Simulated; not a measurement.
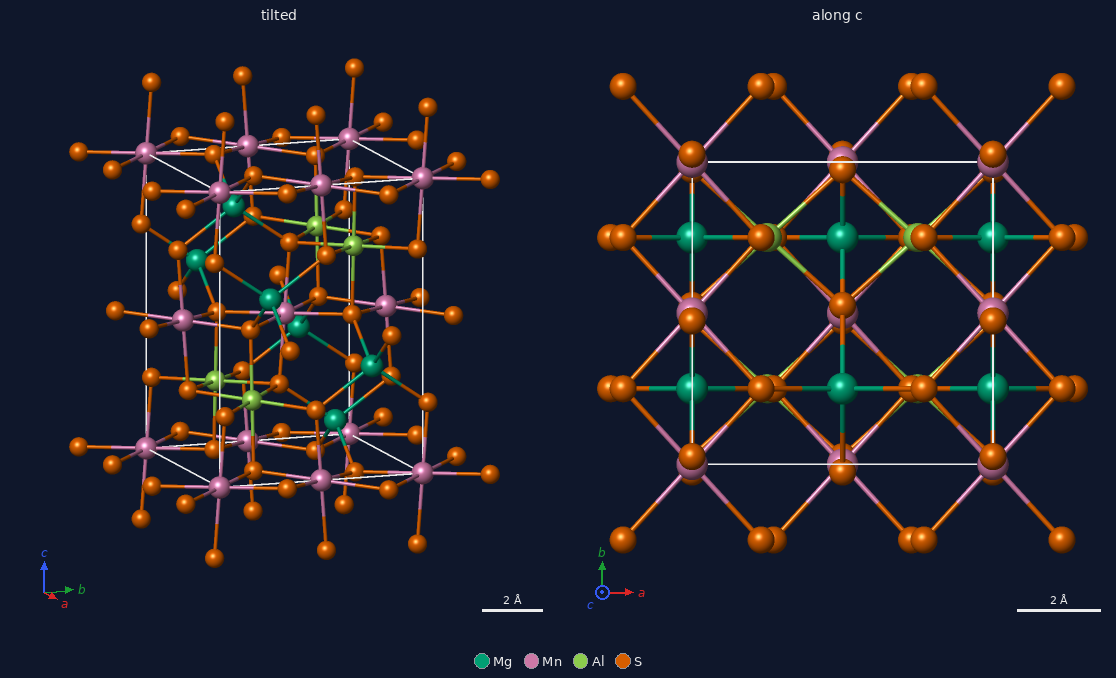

The image is a ball-and-stick drawing of a crystal, viewed slightly off an axis and along the c axis. One conventional unit cell is framed, with atoms on its boundary repeated. Some atoms of the next cells are drawn as well. Cell: a = 7.277 Å, b = 7.313 Å, c = 10.184 Å, α = 90.00°, β = 90.00°, γ = 90.00°.

Summary of the structure:

It has the composition MgMnAlS4. The symmetry is that of Imma (No. 74), on a body-centred orthorhombic lattice. Counting shared atoms by their share gives 4 Mg, 4 Mn, 4 Al, 16 S, or 28 atoms. Mg is linked to four S in a tetrahedral arrangement at about 2.4 Å. The coordination shell of Mn holds six S in a distorted octahedral arrangement at about 2.4 Å. The neighbours of Al are six S in a distorted octahedral arrangement at about 2.4 Å. S takes two kinds of site: 8i with two Mn, one Mg and one Al in a distorted tetrahedral arrangement (about 2.5 Å to Mn, 2.4 Å to Mg, 2.4 Å to Al); 8h with two Al, one Mn and one Mg in a distorted tetrahedral arrangement (about 2.5 Å to Al, 2.4 Å to Mn, 2.4 Å to Mg). The bonds build a three-dimensional framework.

The model was built from a structure listed in the Materials Project. Earlier steps of the study may have refined or changed the cell and positions. A calculation with the program used it as input.

Time and hardware: the run behind this (14 atoms in its input) needed 7.6 min (wall time) on one thread of Arm Neoverse V2, with a peak memory of 2.4 GiB. Launch command: `dft run input.yaml --threads 1 --pin off --max-ram 3072MiB --backend cpu --events-out ev --progress --plain --runs-dir out`. The host was shared, so the time is rough. The program was a development build.
